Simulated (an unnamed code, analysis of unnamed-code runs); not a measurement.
# MgO (Fm-3m): V_O (F centre), q = +1, part 2 of 2

Aim: the structure, spin and electronic states of V_O (F centre) in MgO (Fm-3m) with charge +1. The model is a cell of 128 host atoms with 1 O taken out.

unnamed code; plane-wave PAW DFT, PBEsol; relaxation and single points of a defect supercell at fixed charge in a uniform background.

So far: Starting point; Geometry, PBEsol.

## Step 3: Levels and charges at this geometry

Level of this step: plane-wave PAW DFT, PBEsol; single point of a charged defect supercell on the structure relaxed with PBEsol (unnamed code).

This run also reports how far each state near the gap is spread, and the spin density at the nuclei.

Input file qp1_M1.point/input.yaml:

```yaml
crystal:
  checkpoint: "../qp1_M1.relax_smeared.run"
  host: checkpoint
total_charge: 1
basis:
  ecutwfc: 420
  xc_grid: 2
hamiltonian:
  xc: pbesol
kpoints:
  mp_grid: { grid: [1, 1, 1] }
magnetization:
  spin_polarized: true
  initial_magnetization: 1
  spin_locking: { lock_magnetization: hard }
scf:
  occupations: { method: fermi_dirac, width: 0.01 }
  max_iter: 80
output:
  forces: true
  eigenvalues: true
  charged_corrections:
    epsilon: 3.25
    static_epsilon: 10.37
    defect_position: [0.375, 0.625, 0.375]
  eigenstates: { localisation: true }
  populations: true
  efg: {}
  band_densities: [{ bands: [v1, v1] }, { bands: [c1, c1] }]
  write_density: true
  write_potential: true
  volumetric_format: npy
checkpoint:
  read: "../qp1_M1.relax_smeared.run"
  write: "../qp1_M1.point.run"
  compress: false
  write_wavefunctions: false
  write_every: 100000
```

Started as:

```
dft run input.yaml --threads 4 --pin off --max-ram 18841MiB --backend cpu --events-out ev --progress --plain --runs-dir out
```

Numbers of over 12 decimals in the logs are rounded to 6 here.

The program printed:

```text
[...]
Warning: at least one further symmetry operation maps every atom of the structure, as the run holds it, onto an atom to within 1.25e-5 (fractional), and is not used: to satisfy it, and what else the atoms miss by up to 2.00e-5, twice [...]
crystal.checkpoint: the structure is that of <dir>, a `relax` run, at its step 5: its result, under pbesol at a charge of 1 e; 127 atoms read, 0 with a starting moment; crystal.structure_sha256 for this input is
[...]
Crystal: 127 atoms, lattice volume = 1197.646 Å³
Basis set: ecut = 420 eV, 23409 PW (Γ), exchange–correlation on 160×160×160 points (8 copies of the dense FFT grid, shifted against one another)
Bands: 636, of which v1, the nominal top of the filled ones, is band 509 counted from 1 (508 counted from 0)
Symmetry: 1 space group operations
[...]
k-points: 1
[...]
Starting moments: Σ|m| = 1 μB on 127 of 127 sites; this step starts from the density that it was given
[...]
SCF iter   1: F=—  HF=-157900.666018 eV  |F-HF|=—  |Δ(HF+E_count)|=         —  Δρ=1.02e-6 (↑9.09e-7 ↓1.02e-6)  dr2=4.03e-8  dr2_m=4.83e-10  M=1.000 μB ∫|m|=1.046 μB  β_m=0.30  ethr=1.25e-11  ⟨swp⟩=3.0  Hψ=3102  notcnv=0
[...]
SCF iter   2: F=-157900.666018 eV  HF=-157900.666018 eV  |F-HF|=1.80e-9  |Δ(HF+E_count)|=   1.51e-9  Δρ=7.04e-7 (↑6.24e-7 ↓7.04e-7)  dr2=2.16e-8  dr2_m=3.20e-10  M=1.000 μB ∫|m|=1.046 μB  ethr=3.96e-12  ⟨swp⟩=6.0  Hψ=5537  notcnv=0
SCF 1 converged in 2 iterations: F = -157900.666018 eV  dr2 = 2.16e-8
[...]
SCF converged after 2 iterations
Magnetization: 1.0000 μB (509.0000 up, 508.0000 down)
Absolute magnetization: 1.0450 μB (∫|ρ↑−ρ↓|, with the PAW one-centre terms)
[...]
Per-site moments (μB) at R_I (Å): [(3.750013968254481e-5, 0.864526), (0.000256675, 0.867540), (0.000430994, 0.863843), [... 124 left out ...]
Free energy (F): -157900.666018 eV
[...]
Internal energy: -157900.666018 eV  (E = F + TS)
E sigma→0 (E₀):  -157900.666018 eV
Fermi energy:    10.415729 (↑ 11.276143, ↓ 9.506260) eV
[...]
--- Forces (eV/Å), atoms counted from 1 ---
  atom   1  Mg    -0.00033553    -0.00326484    -0.00044431
  atom   2  O     -0.00027844     0.00134803     0.00023532
  [... 41 atoms left out ...]
  atom  44  O      0.00343780    -0.00028025     0.00338381
  [... 5 atoms left out ...]
  atom  50  O      0.00231116     0.00252967     0.00008980
  [... 1 atom left out ...]
  atom  52  Mg     0.00023723    -0.00007999     0.00375270
  [... 5 atoms left out ...]
  atom  58  Mg     0.00086998     0.00458766    -0.00037474
  [... 1 atom left out ...]
  atom  60  Mg    -0.00348097    -0.00011101     0.00009609
  [... 14 atoms left out ...]
  atom  75  O      0.00247576    -0.00260917     0.00027144
  [... 5 atoms left out ...]
  atom  81  O      0.00231144     0.00005733    -0.00275814
  atom  82  Mg     0.00593441     0.00026682    -0.00000768
  [... 1 atom left out ...]
  atom  84  Mg     0.00029559    -0.00579869    -0.00022217
  [... 5 atoms left out ...]
  atom  90  Mg     0.00037675     0.00040117    -0.00556559
  [... 37 atoms left out ...]
  max |Σ_I F_I| component: 1.62e-4 eV/Å
--- PAW observables at the nuclei: V_zz in 10²¹ V/m², potentials from the cell's mean, atoms counted from 1 ---
  [... 86 lines on atoms farther from the defect left out ...]
  atom  44  O  V_zz =    +1.001163   η = 0.6864   by run symmetry: allowed
            electrostatic potential = -623.501292 V   contact ρ = 2141.608952 e/Å³   contact ρ_s (e/Å³): all electrons +0.174398, valence +0.193949
  [... 10 lines on atoms farther from the defect left out ...]
  atom  50  O  V_zz =    +1.001329   η = 0.6862   by run symmetry: allowed
[...]
atom  52  Mg V_zz =    +1.093948   η = 0.0002   by run symmetry: allowed
[...]
atom  58  Mg V_zz =    +1.094267   η = 0.0003   by run symmetry: allowed
[...]
atom  60  Mg V_zz =    +1.094582   η = 0.0004   by run symmetry: allowed
[...]
atom  75  O  V_zz =    +1.001076   η = 0.6874   by run symmetry: allowed
[...]
atom  81  O  V_zz =    +1.001027   η = 0.6880   by run symmetry: allowed
[...]
atom  82  Mg V_zz =    +1.093471   η = 0.0011   by run symmetry: allowed
[...]
atom  84  Mg V_zz =    +1.093157   η = 0.0010   by run symmetry: allowed
[...]
atom  90  Mg V_zz =    +1.094217   η = 0.0002   by run symmetry: allowed
[...]
--- Charged-cell corrections in eV (Makov–Payne, q = +1.000 e, ε = 3.250 of the electrons, 10.370 with the ions) ---
[...]
E_corr1          = +0.602516  (monopole, q²α_M/2εL)
  F Makov-Payne    = n/a  (the rows are of the electrons' constant alone; dft place-levels tells what screens the charge)
[...]
--- Band table (eV) ---
[...]
--- Löwdin populations: 127 sites ---
  site symbol       q [e]    m [muB]
     0     Mg      8.4688     0.0000
     1      O      7.3742     0.0003
  [... 41 atoms left out ...]
    43      O      7.3696     0.0174
  [... 5 atoms left out ...]
    49      O      7.3696     0.0174
  [... 1 atom left out ...]
    51     Mg      8.5422     0.0742
  [... 5 atoms left out ...]
    57     Mg      8.5421     0.0741
  [... 1 atom left out ...]
    59     Mg      8.5422     0.0742
  [... 14 atoms left out ...]
    74      O      7.3696     0.0174
  [... 5 atoms left out ...]
    80      O      7.3696     0.0174
    81     Mg      8.5421     0.0741
  [... 1 atom left out ...]
    83     Mg      8.5421     0.0741
  [... 5 atoms left out ...]
    89     Mg      8.5421     0.0741
  [... 37 atoms left out ...]
  spilling = 0.009668 (of n_electrons = 1017.000000)
--- Band densities, each state counted as filled ---
  window                                       electrons  max residual (eV)  cut levels
  bands: [v1, v1]                    1.000000 + 1.000000             8.9e-5           0
  bands: [c1, c1]                    1.000000 + 1.000000             3.8e-5           0
```

Elapsed: 51 s, on 4 threads of Arm Neoverse V1, shared host; peak memory 3.5 GiB.

States next to the filling edge at the first k-point, on the run's own zero (eigenstates.tsv). The participation number counts the atoms that a state is spread over, of 127; bands count from 0.

| spin | band | energy (eV) | occupation | participation | largest share on | share |
| --- | --- | --- | --- | --- | --- | --- |
| down | 502 | 7.626 | 1.00 | 32.9 | O10 | 0.08 |
| down | 503 | 7.627 | 1.00 | 36.9 | O36 | 0.08 |
| down | 504 | 7.627 | 1.00 | 36.9 | O40 | 0.06 |
| down | 505 | 7.935 | 1.00 | 64.4 | O103 | 0.02 |
| down | 506 | 7.935 | 1.00 | 64.7 | O103 | 0.02 |
| down | 507 | 7.935 | 1.00 | 64.6 | O103 | 0.02 |
| down | 508 | 11.067 | 0.00 | 15.9 | Mg52 | 0.10 |
| down | 509 | 12.902 | 0.00 | 119.0 | Mg52 | 0.02 |
| down | 510 | 14.580 | 0.00 | 36.2 | Mg52 | 0.09 |
| down | 511 | 14.580 | 0.00 | 42.0 | Mg60 | 0.07 |
| down | 512 | 14.580 | 0.00 | 42.1 | Mg58 | 0.07 |
| up | 503 | 7.626 | 1.00 | 36.8 | O36 | 0.08 |
| up | 504 | 7.626 | 1.00 | 36.8 | O40 | 0.06 |
| up | 505 | 7.932 | 1.00 | 63.7 | O103 | 0.02 |
| up | 506 | 7.932 | 1.00 | 64.1 | O103 | 0.02 |
| up | 507 | 7.932 | 1.00 | 64.0 | O103 | 0.02 |
| up | 508 | 9.765 | 1.00 | 14.0 | Mg52 | 0.10 |
| up | 509 | 12.788 | 0.00 | 126.1 | O103 | 0.01 |
| up | 510 | 14.225 | 0.00 | 19.7 | Mg52 | 0.13 |
| up | 511 | 14.225 | 0.00 | 23.2 | Mg60 | 0.08 |
| up | 512 | 14.225 | 0.00 | 21.6 | Mg58 | 0.10 |
| up | 513 | 14.909 | 0.00 | 74.6 | O55 | 0.04 |

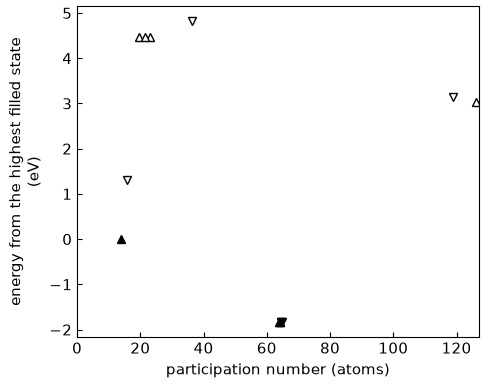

States next to the filling edge at the first k-point: energy against spread. Filled marks are occupied, open marks empty; triangles up and down are the spins.

Under PBEsol at the zone centre alone, the highest filled state is spin up, spread over 14 of 127 atoms, and the lowest empty one, 1.30 eV above it, is spin down, spread over 16 of 127 atoms.

Valence electrons by atom (Löwdin), nearest atoms first, with the excess over far atoms of the same element, which can also hold differences between inequivalent host sites (the log counts sites from 0):

| atom | distance from the centre (Å) | electrons | excess |
| --- | --- | --- | --- |
| Mg82 | 2.21 | 8.542 | 0.071 |
| Mg52 | 2.21 | 8.542 | 0.071 |
| Mg84 | 2.21 | 8.542 | 0.071 |
| Mg58 | 2.21 | 8.542 | 0.071 |
| Mg90 | 2.21 | 8.542 | 0.071 |
| Mg60 | 2.21 | 8.542 | 0.071 |
| O75 | 2.95 | 7.370 | -0.005 |
| O44 | 2.95 | 7.370 | -0.005 |

The atoms' spheres hold 0.24 of the 1 μB, none over 0.02 μB.

Isotropic hyperfine couplings from the contact spin densities (Fermi contact term with core polarisation, no dipolar part), the largest:

| atom | isotope | distance from the centre (Å) | contact spin density (e/Å³) | A (MHz) |
| --- | --- | --- | --- | --- |
| O22 | 17O | 2.95 | 0.174 | -15.7 |
| O20 | 17O | 2.95 | 0.174 | -15.7 |
| O28 | 17O | 2.95 | 0.174 | -15.7 |
| O46 | 17O | 2.95 | 0.174 | -15.7 |
| O50 | 17O | 2.95 | 0.174 | -15.7 |
| O53 | 17O | 2.95 | 0.174 | -15.7 |
| O75 | 17O | 2.95 | 0.174 | -15.7 |
| O44 | 17O | 2.95 | 0.174 | -15.7 |
| O57 | 17O | 2.95 | 0.174 | -15.7 |
| O59 | 17O | 2.95 | 0.174 | -15.7 |

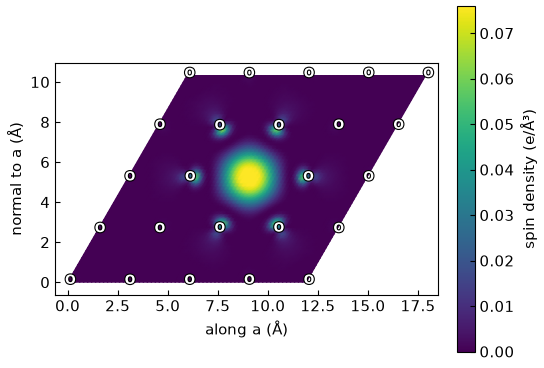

Spin density in the ac plane at fractional y = 0.625, through the centre, with atoms of O within 0.45 Å of it.

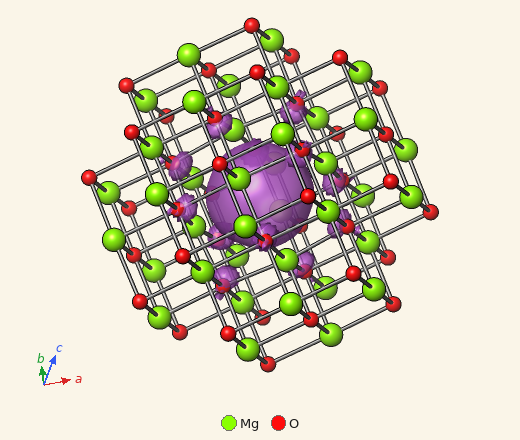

Surface of spin density = 0.014 e/Å³, which holds about 70 % of the integral of its size. Atoms within 5.5 Å of the centre are drawn.

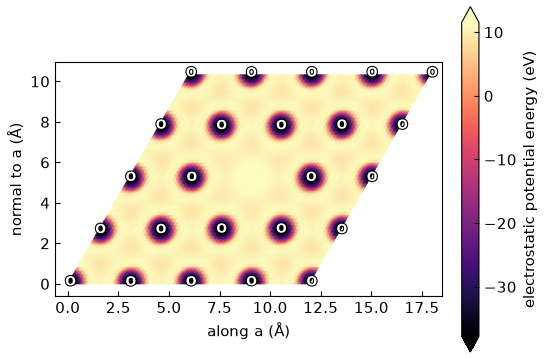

Electrostatic potential energy in the ac plane at fractional y = 0.625, through the centre, with atoms of O within 0.45 Å of it. With pseudopotentials it is smooth inside the atoms' cores, unlike the true potential.

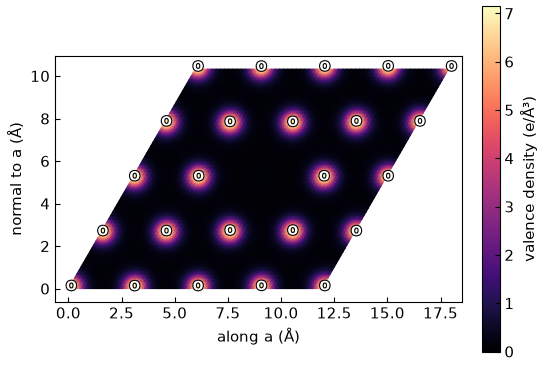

Valence density in the ac plane at fractional y = 0.625, through the centre, with atoms of O within 0.45 Å of it. It is the smooth field of the valence electrons, not physical close to the nuclei.

From the caveats of place-levels on the PBEsol run of this state at the zone centre alone, each cut to its opening words:

- charge +1 (1 μB): its only k-point is the zone centre, where a defect's energies can be off by tenths of an eV or more
- charge +1 (1 μB): flagged: stability check not made

## Step 4: Summary of results

```json
{"charge": "+1", "total moment": "1.00 μB, locked in the input", "energy gained in the first finished relaxation of this state as set up": "2.88 eV, from the randomly displaced start", "largest displacement from the ideal sites": "0.11 Å", "atoms nearest to the centre": "Mg 2.21, Mg 2.21, Mg 2.21, Mg 2.21, Mg 2.21, Mg 2.21 Å", "correction by place-levels, image charge and alignment (PBEsol)": "0.12 eV", "highest filled state at the first k-point": "spin up, spread over 14 of 127 atoms", "lowest empty state at the first k-point": "1.30 eV above it, spin down, spread over 16 of 127 atoms", "largest contact hyperfine coupling": "-15.7 MHz (17O, O22)"}
```

What this shows: At charge +1 the cell relaxes by 2.88 eV from its start (a figure that depends in part on that start) in its first finished relaxation; after the last one (PBEsol) atoms stand up to 0.11 Å from the ideal sites; at the first k-point the highest filled state is spread over 14 of 127 atoms and the lowest empty one lies 1.30 eV above it. place-levels (PBEsol) holds charge +1 at 1 μB, and puts (+1/0) at 2.46 eV above the valence top, with a gap of 4.61 eV. The energy fell by 2.881 eV from the randomly displaced start; against the sites as typed, Mg84 ends farthest off, by 0.11 Å. Against a neutral run at the same places, place-levels reads the difference in charge as narrow (1.34 Å where it is widest against the cell, wide from 1.69 Å); the carrier so read can be that of either run. Limits: sampling at the zone centre alone can move energies of charged and open-shell states by tenths of an eV or more in cells of this size; PBEsol makes the gap too small and tends to spread out bound carriers.

[Logs are printed without paths, hosts, clocks, repeated set-up lines and the standing remarks that a program may print on its own settings, such as how far it seeks lower states.]

[Hosts, paths, dates, database ids (printed as entryN), source tags and the programs' standing remarks are cut or masked in the printed files.]

[A defect's name tells the site on which it was built; relaxed atoms can leave that site.]

[For some hosts the program warned that the k-mesh of the response run may be too coarse for force constants and the static dielectric constant; such warnings are not shown here.]
